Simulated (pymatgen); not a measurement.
# Site occupancy in a powder pattern: K for Rb in Rb₃NbO₈

Rb₃NbO₈ (space group I4̄2m, No. 121); a = 7.118 Å and c = 7.966 Å (computed by DFT). Kinematic patterns for neutrons of 2.0775 Å, with 30 % of the Rb atoms replaced at random by K. Each pattern is scaled to its strongest line.

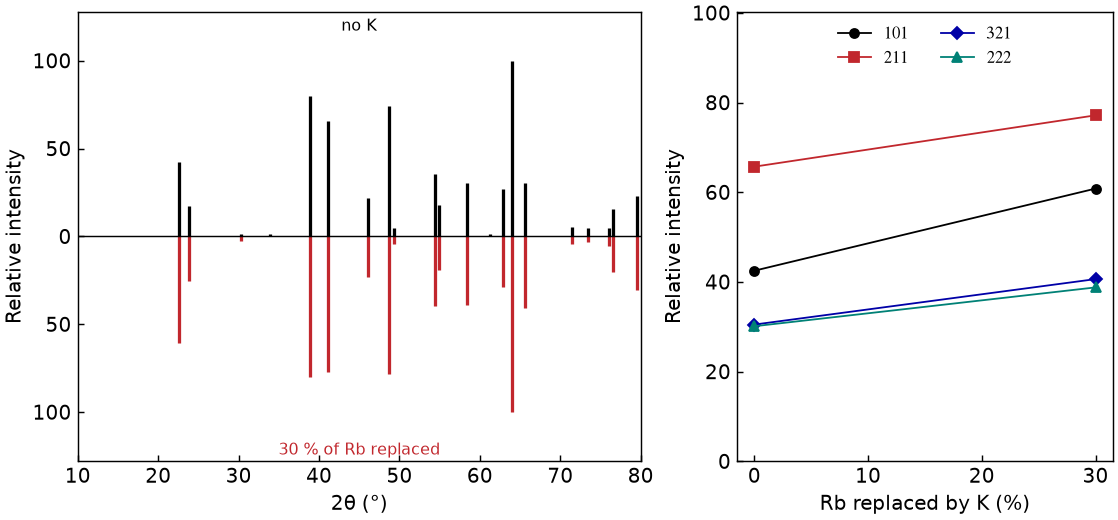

(101) at 22.57° changes most, from 43 % of the strongest line to 61 %. For neutrons Rb has a scattering length of 7.1 fm and K one of 3.7 fm, so the site's average goes to 6.1 fm. The cell was kept fixed, so the lines stay where they are; in a real solid solution the lattice constants would change too and shift them. The run says nothing on whether this crystal structure is the stable one.

Run times and hardware (pymatgen, neutron powder pattern, Rb3NbO8): 2 runs, 1.3 s each, on 1 thread of Arm Neoverse V2, shared host.
